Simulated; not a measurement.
# The substitutional impurity Cs_Al in AlN (F-43m) at charge −1

How does the lattice of AlN (F-43m) respond to Cs_Al at charge −1, and which states lie at the filling edge? The model is a cell of 54 host atoms with 1 Al taken out and 1 Cs put in.

Calculated with an electronic-structure code; plane-wave PAW DFT, r2SCAN; relaxation and single points of a defect supercell at fixed charge in a uniform background.

### Step 1. The structure

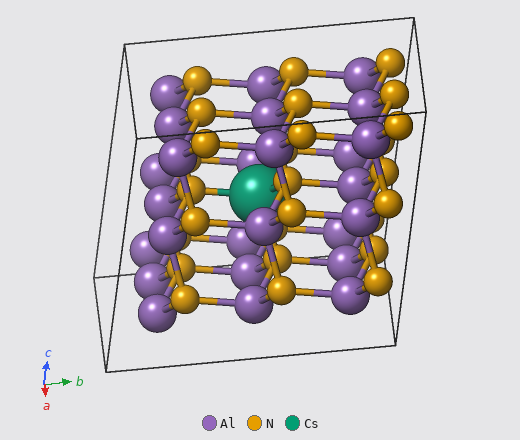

The cell as given, slightly off an axis (aluminium purple, nitrogen orange, caesium teal).

The cell holds 54 atoms: 26 Al, 27 N and 1 Cs. Cell: a = 9.269 Å, b = 9.269 Å, c = 9.269 Å, α = 60.0°, β = 60.0°, γ = 60.0°. It derives from AlN (space group F-43m). Nearest the centre at fractional (0.333, 0.667, 0.667): Cs35 at 0.00 Å, N34 at 1.89 Å, N30 at 1.89 Å, N18 at 1.89 Å, N36 at 1.89 Å, Al23 at 3.09 Å, Al31 at 3.09 Å, Al5 at 3.09 Å. The cell carries charge −1.

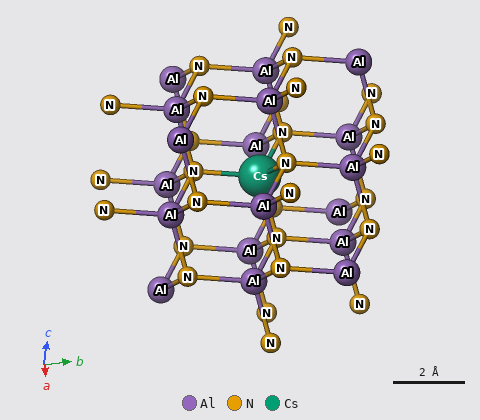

The atoms within 5 Å of the centre.

Coordinates:

```xyz
54
Lattice="0.0000 6.5542 6.5542 6.5542 0.0000 6.5542 6.5542 6.5542 0.0000" Properties=species:S:1:pos:R:3 pbc="T T T"
Al    0.0000    0.0000    0.0000
N     1.0924    1.0924    1.0924
Al    2.1847    2.1847    0.0000
N     3.2771    3.2771    1.0924
Al    4.3695    4.3695    0.0000
N     5.4618    5.4618    1.0924
Al    2.1847    0.0000    2.1847
N     3.2771    1.0924    3.2771
Al    4.3695    2.1847    2.1847
N     5.4618    3.2771    3.2771
Al    6.5542    4.3695    2.1847
N     7.6466    5.4618    3.2771
Al    4.3695    0.0000    4.3695
N     5.4618    1.0924    5.4618
Al    6.5542    2.1847    4.3695
N     7.6466    3.2771    5.4618
Al    8.7389    4.3695    4.3695
N     9.8313    5.4618    5.4618
Al    0.0000    2.1847    2.1847
N     1.0924    3.2771    3.2771
Al    2.1847    4.3695    2.1847
N     3.2771    5.4618    3.2771
Al    4.3695    6.5542    2.1847
N     5.4618    7.6466    3.2771
Al    2.1847    2.1847    4.3695
N     3.2771    3.2771    5.4618
Al    4.3695    4.3695    4.3695
N     5.4618    5.4618    5.4618
Al    6.5542    6.5542    4.3695
N     7.6466    7.6466    5.4618
Al    4.3695    2.1847    6.5542
N     5.4618    3.2771    7.6466
Al    6.5542    4.3695    6.5542
N     7.6466    5.4618    7.6466
Cs    8.7389    6.5542    6.5542
N     9.8313    7.6466    7.6466
Al    0.0000    4.3695    4.3695
N     1.0924    5.4618    5.4618
Al    2.1847    6.5542    4.3695
N     3.2771    7.6466    5.4618
Al    4.3695    8.7389    4.3695
N     5.4618    9.8313    5.4618
Al    2.1847    4.3695    6.5542
N     3.2771    5.4618    7.6466
Al    4.3695    6.5542    6.5542
N     5.4618    7.6466    7.6466
Al    6.5542    8.7389    6.5542
N     7.6466    9.8313    7.6466
Al    4.3695    4.3695    8.7389
N     5.4618    5.4618    9.8313
Al    6.5542    6.5542    8.7389
N     7.6466    7.6466    9.8313
Al    8.7389    8.7389    8.7389
N     9.8313    9.8313    9.8313
```

Known beforehand: the electronic dielectric constant, 4.64, and the static one, 8.51, computed on the host (DFPT, PBEsol, on the r2SCAN cell), and a cell off the functional's own equilibrium shifts the ionic part.

The cell's shortest repeat is 9.3 Å.

The total moment is held at 1 μB.

### Step 2. Relaxation, r2SCAN

Each atom starts 0.05 Å or so off its site in a random direction: a symmetric start keeps its symmetry, and would miss off-centre moves and Jahn–Teller distortions. Forces are taken at one point at (¼, ¼, ¼). The cell holds 1 electron more than the neutral one, with a uniform background that keeps it neutral on the whole. The electron count is odd, so at least one spin is unpaired; this run locks the moment at 1 μB.

File qm1_M1.relax/input.yaml:

```yaml
crystal:
  lattice:
    - [0.0, 6.55418986, 6.55418986]
    - [6.55418986, 0.0, 6.55418986]
    - [6.55418986, 6.55418986, 0.0]
  atoms:
    - { symbol: Al, position: [0.0, 0.0, 0.0] }
    - { symbol: "N", position: [0.08333333, 0.08333333, 0.08333333] }
    - { symbol: Al, position: [0.0, 0.0, 0.33333333] }
    - { symbol: "N", position: [0.08333333, 0.08333333, 0.41666667] }
    - { symbol: Al, position: [0.0, 0.0, 0.66666667] }
    - { symbol: "N", position: [0.08333333, 0.08333333, 0.75] }
    - { symbol: Al, position: [0.0, 0.33333333, 0.0] }
    - { symbol: "N", position: [0.08333333, 0.41666667, 0.08333333] }
    - { symbol: Al, position: [0.0, 0.33333333, 0.33333333] }
    - { symbol: "N", position: [0.08333333, 0.41666667, 0.41666667] }
    - { symbol: Al, position: [0.0, 0.33333333, 0.66666667] }
    - { symbol: "N", position: [0.08333333, 0.41666667, 0.75] }
    - { symbol: Al, position: [0.0, 0.66666667, 0.0] }
    - { symbol: "N", position: [0.08333333, 0.75, 0.08333333] }
    - { symbol: Al, position: [0.0, 0.66666667, 0.33333333] }
    - { symbol: "N", position: [0.08333333, 0.75, 0.41666667] }
    - { symbol: Al, position: [0.0, 0.66666667, 0.66666667] }
    - { symbol: "N", position: [0.08333333, 0.75, 0.75] }
    - { symbol: Al, position: [0.33333333, 0.0, 0.0] }
    - { symbol: "N", position: [0.41666667, 0.08333333, 0.08333333] }
    - { symbol: Al, position: [0.33333333, 0.0, 0.33333333] }
    - { symbol: "N", position: [0.41666667, 0.08333333, 0.41666667] }
    - { symbol: Al, position: [0.33333333, 0.0, 0.66666667] }
    - { symbol: "N", position: [0.41666667, 0.08333333, 0.75] }
    - { symbol: Al, position: [0.33333333, 0.33333333, 0.0] }
    - { symbol: "N", position: [0.41666667, 0.41666667, 0.08333333] }
    - { symbol: Al, position: [0.33333333, 0.33333333, 0.33333333] }
    - { symbol: "N", position: [0.41666667, 0.41666667, 0.41666667] }
    - { symbol: Al, position: [0.33333333, 0.33333333, 0.66666667] }
    - { symbol: "N", position: [0.41666667, 0.41666667, 0.75] }
    - { symbol: Al, position: [0.33333333, 0.66666667, 0.0] }
    - { symbol: "N", position: [0.41666667, 0.75, 0.08333333] }
    - { symbol: Al, position: [0.33333333, 0.66666667, 0.33333333] }
    - { symbol: "N", position: [0.41666667, 0.75, 0.41666667] }
    - { symbol: Cs, position: [0.33333333, 0.66666667, 0.66666667] }
    - { symbol: "N", position: [0.41666667, 0.75, 0.75] }
    - { symbol: Al, position: [0.66666667, 0.0, 0.0] }
    - { symbol: "N", position: [0.75, 0.08333333, 0.08333333] }
    - { symbol: Al, position: [0.66666667, 0.0, 0.33333333] }
    - { symbol: "N", position: [0.75, 0.08333333, 0.41666667] }
    - { symbol: Al, position: [0.66666667, 0.0, 0.66666667] }
    - { symbol: "N", position: [0.75, 0.08333333, 0.75] }
    - { symbol: Al, position: [0.66666667, 0.33333333, 0.0] }
    - { symbol: "N", position: [0.75, 0.41666667, 0.08333333] }
    - { symbol: Al, position: [0.66666667, 0.33333333, 0.33333333] }
    - { symbol: "N", position: [0.75, 0.41666667, 0.41666667] }
    - { symbol: Al, position: [0.66666667, 0.33333333, 0.66666667] }
    - { symbol: "N", position: [0.75, 0.41666667, 0.75] }
    - { symbol: Al, position: [0.66666667, 0.66666667, 0.0] }
    - { symbol: "N", position: [0.75, 0.75, 0.08333333] }
    - { symbol: Al, position: [0.66666667, 0.66666667, 0.33333333] }
    - { symbol: "N", position: [0.75, 0.75, 0.41666667] }
    - { symbol: Al, position: [0.66666667, 0.66666667, 0.66666667] }
    - { symbol: "N", position: [0.75, 0.75, 0.75] }
  host:
    repeats: [3, 3, 3]
    atoms:
      - { symbol: Al, position: [0.0, 0.0, 0.0] }
      - { symbol: "N", position: [0.25, 0.25, 0.25] }
total_charge: -1
basis:
  ecutwfc: 500
  xc_grid: 2
hamiltonian:
  xc: r2scan
  pseudopotentials: { kind: paw, paw: { folder: soft_1 } }
kpoints:
  mp_grid: { grid: [1, 1, 1], shift: [0.25, 0.25, 0.25] }
magnetization:
  spin_polarized: true
  initial_magnetization: 1
  spin_locking: { lock_magnetization: hard }
scf:
  occupations: { method: fixed }
  max_iter: 60
output:
  forces: true
  charged_corrections:
    epsilon: 4.64
    static_epsilon: 8.51
    defect_position: [0.333333, 0.666667, 0.666667]
relax:
  f_tol: 0.02
  max_steps: 80
  random_displacement: { amplitude: 0.05, seed: 3268 }
checkpoint:
  write: "../qm1_M1.relax.run"
  compress: false
  write_wavefunctions: true
  write_every: 100000
```

On the command line:

```
dft run input.yaml --threads 4 --pin off --max-ram 7536MiB --backend cpu --events-out ev --progress --plain --runs-dir out
```

Numbers of over 12 decimals in the logs are rounded to 6 here.

Output:

```text
[... repeated set-up lines and file paths are left out, and long positions are rounded to six places ...]
Warning: This run holds its total moment fixed (magnetization.spin_locking.lock_magnetization: hard) and mixes its density by anderson or broyden (scf.mixing.algorithm, typed or taken by auto). [...]
Engine: dft, aarch64-unknown-linux-gnu
Pseudopotentials: kind: paw
Pseudopotential: Al, paw, valence charge 3, recommended cutoff 500 eV (meta_gga), soft_1/Al.paw
Pseudopotential: N, paw, valence charge 5, recommended cutoff 500 eV (meta_gga), soft_1/N.paw
Pseudopotential: Cs, paw, valence charge 9, recommended cutoff 500 eV (meta_gga), soft_1/Cs.paw
Functional definition: r2SCAN
  parameter k0 = 0.174
  parameter k1 = 0.065
  parameter a1 = 4.9479
  exchange = r2scan_x(k0 = k0, k1 = k1, a1 = a1)
  correlation = r2scan_c
Crystal: 54 atoms, lattice volume = 563.102 Å³
Basis set: ecut = 500 eV, 14331 PW (Γ), exchange–correlation on 144×144×144 points (8 copies of the dense FFT grid, shifted against one another)
Bands: 166, of which v1, the nominal top of the filled ones, is band 112 counted from 1 (111 counted from 0)
Symmetry: 1 space group operations
k-points: 1
Non-local potential: Al, projectors of the file, l = 0: 2, l = 1: 2, l = 2: 1
Non-local potential: N, projectors of the file, l = 0: 2, l = 1: 2, l = 2: 1
Non-local potential: Cs, projectors of the file, l = 0: 3, l = 1: 2, l = 2: 2, l = 3: 2
PAW form: soft (Blöchl's): semilocal exchange-correlation on the pseudo side does not see the compensation charge
PAW frozen core: Al, regenerated for the run's functional (the file was generated under x = pbe(κ = 0.804, μ = 0.219515), c = pbe(β = 0.066725))
PAW frozen core: N, regenerated for the run's functional (the file was generated under x = pbe(κ = 0.804, μ = 0.219515), c = pbe(β = 0.066725))
PAW frozen core: Cs, regenerated for the run's functional (the file was generated under x = pbe(κ = 0.804, μ = 0.219515), c = pbe(β = 0.066725))
PAW one-centre angular grid: Al, 302 points (default); XC on 160 Gauss nodes
PAW one-centre angular grid: N, 302 points (default); XC on 160 Gauss nodes
PAW one-centre angular grid: Cs, 302 points (default); XC on 160 Gauss nodes
Initial density: superposition of atomic densities (chi_scale 0.1, normalization cell, long waves kept (reshape's long-wave potential 0.08 eV rms))
Starting moments: Σ|m| = 1 μB on 54 of 54 sites
Initial wavefunctions: pseudopotential atomic-orbital guess
Functional: x = r2scan, c = r2scan; τ floored in thin density (d = 2e-4 eV/Å³)
SCF iter   1: F=—  HF=-30207.236596 eV  |F-HF|=—  |Δ(HF+E_count)|=         —  Δρ=6.72e-2 (↑6.72e-2 ↓6.60e-2)  dr2=1.31e2  dr2_τ=3.77e0  dr2_m=1.66e-1  M=1.000 μB ∫|m|=1.020 μB  β_m=1.20  ethr=3.10e-3  ⟨swp⟩=5.0  Hψ=1146  notcnv=0  defer=102
preconditioner: auto → Resta (q_TF=auto, 2.338 Å⁻¹)  ε∞=3.4  [insulator: Δε(μ)=0.215 eV  Ē_g=15.141 eV  n_scr=112 (ndim 8)  ℏωp=23.3 eV  f_vac=0.000  ε∞_Penn≈3.4]
spin=Collinear: Resta preconditioning applied to the charge; magnetization (m = ρ↑ − ρ↓) channel mixes plain (no charge-response kernel on spin).
SCF iter   2: F=—  HF=-30182.714608 eV  |F-HF|=—  |Δ(HF+E_count)|=    2.45e1  Δρ=3.49e-2 (↑3.49e-2 ↓3.48e-2)  dr2=3.72e1  dr2_τ=2.72e-1  dr2_m=4.22e-3  M=1.000 μB ∫|m|=1.163 μB  β_m=1.20  ethr=3.10e-3  ⟨swp⟩=3.0  Hψ=586  notcnv=0  defer=103  κ⁻¹=1.0e0(r=1)
SCF iter   3: F=—  HF=-30178.311810 eV  |F-HF|=—  |Δ(HF+E_count)|=    4.40e0  Δρ=1.76e-2 (↑1.76e-2 ↓1.75e-2)  dr2=4.20e0  dr2_τ=4.72e-2  dr2_m=2.62e-3  M=1.000 μB ∫|m|=1.225 μB  β_m=1.20  ethr=3.10e-3  ⟨swp⟩=3.0  Hψ=585  notcnv=0  defer=101  κ⁻¹=6.6e-2(r=2)
SCF iter   4: F=—  HF=-30178.734912 eV  |F-HF|=—  |Δ(HF+E_count)|=   4.23e-1  Δρ=1.18e-2 (↑1.18e-2 ↓1.18e-2)  dr2=1.66e0  dr2_τ=2.29e-2  dr2_m=2.01e-4  M=1.000 μB ∫|m|=1.216 μB  β_m=1.20  ethr=1.88e-3  ⟨swp⟩=1.5  Hψ=350  notcnv=0  defer=104  κ⁻¹=6.8e-3(r=3)
SCF iter   5: F=—  HF=-30178.882850 eV  |F-HF|=—  |Δ(HF+E_count)|=   1.48e-1  Δρ=2.24e-3 (↑2.24e-3 ↓2.08e-3)  dr2=6.92e-2  dr2_τ=1.13e-3  dr2_m=7.40e-4  M=1.000 μB ∫|m|=1.197 μB  β_m=1.20  ethr=7.44e-4  ⟨swp⟩=3.0  Hψ=432  notcnv=0  defer=102  κ⁻¹=3.3e-4(r=4)
SCF iter   6: F=—  HF=-30178.888831 eV  |F-HF|=—  |Δ(HF+E_count)|=   5.98e-3  Δρ=8.34e-4 (↑8.05e-4 ↓8.34e-4)  dr2=9.48e-3  dr2_τ=1.80e-4  dr2_m=1.52e-4  M=1.000 μB ∫|m|=1.199 μB  β_m=1.20  ethr=3.10e-5  ⟨swp⟩=2.5  Hψ=432  notcnv=0  defer=105  κ⁻¹=1.3e-4(r=5)
SCF iter   7: F=—  HF=-30178.891717 eV  |F-HF|=—  |Δ(HF+E_count)|=   2.89e-3  Δρ=5.59e-4 (↑5.49e-4 ↓5.59e-4)  dr2=3.81e-3  dr2_τ=6.09e-5  dr2_m=7.78e-6  M=1.000 μB ∫|m|=1.197 μB  β_m=1.20  ethr=4.25e-6  ⟨swp⟩=2.0  Hψ=336  notcnv=0  defer=105  κ⁻¹=1.8e-5(r=6)
SCF iter   8: F=—  HF=-30178.892862 eV  |F-HF|=—  |Δ(HF+E_count)|=   1.14e-3  Δρ=2.10e-4 (↑2.10e-4 ↓2.02e-4)  dr2=5.72e-4  dr2_τ=8.71e-6  dr2_m=1.19e-5  M=1.000 μB ∫|m|=1.196 μB  β_m=1.20  ethr=1.71e-6  ⟨swp⟩=2.0  Hψ=400  notcnv=0  defer=105  κ⁻¹=5.8e-6(r=7)
SCF iter   9: F=—  HF=-30178.893167 eV  |F-HF|=—  |Δ(HF+E_count)|=   3.06e-4  Δρ=9.33e-5 (↑7.89e-5 ↓9.33e-5)  dr2=1.54e-4  dr2_τ=1.09e-6  dr2_m=2.23e-6  M=1.000 μB ∫|m|=1.196 μB  β_m=1.20  ethr=2.56e-7  ⟨swp⟩=2.0  Hψ=426  notcnv=0  defer=105  κ⁻¹=7.7e-7(r=8)
[...]
relax step  11: F+E_penalty+E_count = -30189.35913202 eV  Δ(F+E_penalty+E_count) = -2.718e-3 eV  max|allowed force component| = 4.495e-2 eV/Å  Δτ_max = 0.0223 Å  (11 SCF iters, accepted)
[...]
relax step  12: F+E_penalty+E_count = -30189.35940310 eV  Δ(F+E_penalty+E_count) = -2.711e-4 eV  max|allowed force component| = 1.250e-2 eV/Å  Δτ_max = 0.0043 Å  (8 SCF iters, accepted)
NSCF: frozen V_eff on 1 k-points
the band table was solved once a step of the walk had ended and its energy, with any forces and stress, was formed, with the checks that follow a solve (1848 applications of the Hamiltonian). They found nothing against the state; [...]
iter 1 solved again at ethr=6.29e-12 eV; its pass at ethr=3.10e-3 eV (dr2=1.40e-8 eV) is discarded
SCF iter   1: F=—  HF=-30189.359403 eV  |F-HF|=—  |Δ(HF+E_count)|=         —  Δρ=1.01e-6 (↑8.97e-7 ↓1.01e-6)  dr2=1.41e-8  dr2_τ=1.97e-10  dr2_m=4.42e-10  M=1.000 μB ∫|m|=1.207 μB  β_m=1.20  ethr=6.29e-12  ⟨swp⟩=1.0  Hψ=922  notcnv=0
SCF iter   2: F=-30189.359403 eV  HF=-30189.359403 eV  |F-HF|=2.46e-9  |Δ(HF+E_count)|=   2.73e-9  Δρ=6.42e-7 (↑6.29e-7 ↓6.42e-7)  dr2=6.45e-9  dr2_τ=6.57e-11  dr2_m=2.42e-11  M=1.000 μB ∫|m|=1.207 μB  ethr=6.29e-12  ⟨swp⟩=2.5  Hψ=646  notcnv=0
SCF 13 converged in 2 iterations: F = -30189.359403 eV  dr2 = 6.45e-9
NSCF: frozen V_eff on 1 k-points
the band table was solved once a step of the walk had ended and its energy, with any forces and stress, was formed, with the checks that follow a solve (1276 applications of the Hamiltonian). They found nothing against the state; [...]
SCF converged after 2 iterations
Stability not checked: this state was not tested for a lower state beside it, because the mixer in use, unlike msr1, does not test its closes by its own steps (another_mixer; see scf.mixing.algorithm and scf.lower_state_search)
Magnetization: 1.0000 μB (112.0000 up, 111.0000 down)
Absolute magnetization: 1.2072 μB (∫|ρ↑−ρ↓|, with the PAW one-centre terms)
Spin contamination: 0.0074 ħ² per cell (⟨S²⟩ above its minimum at these occupations)
Per-site moments (μB) at R_I (Å): [(-5.61143106740127e-6, 0.779621), (-0.000268551, 0.780320), (-5.234153740815734e-6, 0.779654), [... 51 left out ...]
Free energy (F): -30189.359403 eV
Harris-Foulkes:  -30189.359403 eV  (|F-HF|=2.46e-9)
Internal energy: -30189.359403 eV  (E = F + TS)
E sigma→0 (E₀):  -30189.359403 eV
Fermi energy:    9.090276 (↑ 9.090276, ↓ 8.895493) eV
--- Per-component energies (eV) ---
  E_band       = 398.784099
  E_kinetic    = 4436.863021
  E_local      = -5714.627973  (includes V_loc(G=0)·N_el)
  E_nonlocal   = 1198.988251
  E_hartree    = 2151.127543
  E_xc         = -2753.482243
  E_vxc        = -3329.301655  (∫ρ·V_xc dr)
  E_paw        = -20951.321758  (= ΣΔE_a)
  E_vpaw       = -671.389959  (= ΣTr[D̂ρ^β])
  E_aug_tail   = -0.000167  (compensation charges beyond the density's cutoff)
  E_vtau       = 175.997534  (kinetic-family band-sum trace: ∫τ·v_τ [+ j·A + Jᵃ·Aᵃ] dr)
  E_ewald      = -8554.594897
  E_core_change = -2.311180  (= ΣΔE_core)
  E_smearing   = -0.000000  (= −TS)
  E_closure    = 0.000000  (closes the sum)
  E_deformation_potential = -17.863069  (in the stress; not in F)
  Σ components = -30189.359403   (vs F -30189.359403, Δ=0.00e0)
--- Forces (eV/Å), atoms counted from 1 ---
  atom   1  Al     0.00045217     0.00280399     0.00127693
  atom   2  N     -0.00152096    -0.00166558     0.00078207
  [... 2 atoms left out ...]
  atom   5  Al     0.00119038     0.00649798    -0.00246362
  [... 7 atoms left out ...]
  atom  13  Al    -0.00168048    -0.00229405     0.00709204
  [... 4 atoms left out ...]
  atom  18  N     -0.00106669    -0.00367709    -0.00729323
  [... 4 atoms left out ...]
  atom  23  Al     0.00366800     0.00107228    -0.00060294
  [... 6 atoms left out ...]
  atom  30  N      0.00384032    -0.00650336    -0.00666974
  atom  31  Al     0.00148398    -0.00174759     0.00093333
  [... 2 atoms left out ...]
  atom  34  N      0.00230489    -0.00992754    -0.00042205
  atom  35  Cs     0.00014211     0.01198477    -0.00628529
  atom  36  N      0.00227345    -0.00036797    -0.00200574
  [... 16 atoms left out ...]
  atom  53  Al     0.00356919     0.00360556     0.00394047
  [... 1 atom left out ...]
  max |Σ_I F_I| component: 2.71e-2 eV/Å
--- Charged-cell corrections in eV (Makov–Payne, q = -1.000 e, ε = 8.510) ---
  F (periodic)     = -30189.359403  (uncorrected; the corrections below are reported, never added to it)
  E_corr1          = +0.295917  (monopole, q²α_M/2εL)
  F Makov-Payne    = -30189.063486  (F + E_corr1; no measured alignment; for a localised charge, not one spread in a band: unchecked)
  no potential alignment in this run, which stands beside a crystal: run the host's input off dft write-host-input, and read the two finished runs by dft place-levels (neither reads a slab, a wire or a sheet, whose cell leaves a vacuum)
--- Band table (eV) ---
  k-point 0 ↑: bands = ["-12.8110", "-8.5337", "-7.9235", "-7.6860", [... 158 left out ...] "18.7225", "18.8120", "18.8606", "18.9731"]
  k-point 0 ↓: bands = ["-12.6540", "-8.5077", "-7.8249", "-7.4832", [... 158 left out ...] "18.7342", "18.8151", "18.8765", "18.9842"]
--- Relaxed structure (12 steps of the walk, 11 accepted, 0 SCFs on fresh bases) ---
  F+E_penalty+E_count = -30189.35940310 eV   max|allowed force component| = 1.250e-2 eV/Å
  atoms:
    - { symbol: Al, position: [4.077509874603804e-5, 0.000468, -0.001956] }
    - { symbol: N, position: [0.083683, 0.083717, 0.082743] }
    [... 2 atoms left out ...]
    - { symbol: Al, position: [-0.003918, 0.004340, 0.665974] }
    [... 7 atoms left out ...]
    - { symbol: Al, position: [-0.006400, 0.671378, 0.000110] }
    [... 4 atoms left out ...]
    - { symbol: N, position: [0.029807, 0.773703, 0.764621] }
    [... 4 atoms left out ...]
    - { symbol: Al, position: [0.334168, 0.000500, 0.667146] }
    [... 6 atoms left out ...]
    - { symbol: N, position: [0.447974, 0.327987, 0.780686] }
    - { symbol: Al, position: [0.334552, 0.670283, -0.000635] }
    [... 2 atoms left out ...]
    - { symbol: N, position: [0.431586, 0.773400, 0.363175] }
    - { symbol: Cs, position: [0.341652, 0.628763, 0.675318] }
    - { symbol: N, position: [0.431954, 0.768781, 0.764978] }
    [... 16 atoms left out ...]
    - { symbol: Al, position: [0.666297, 0.670287, 0.667544] }
    [... 1 atom left out ...]
```

The job ended after 4.2 min (4 threads of Arm Neoverse V1, shared host; peak memory 1.9 GiB).

[end of part 1 of 2]

[Logs are printed without paths, hosts, clocks, repeated set-up lines and the standing remarks that a program may print on its own settings, such as how far it seeks lower states.]

[Hosts, paths, dates, database ids (printed as entryN), source tags and the programs' standing remarks are cut or masked in the printed files.]

[A defect's name tells the site on which it was built; relaxed atoms can leave that site.]

[For some hosts the program warned that the k-mesh of the response run may be too coarse for force constants and the static dielectric constant; such warnings are not shown here.]
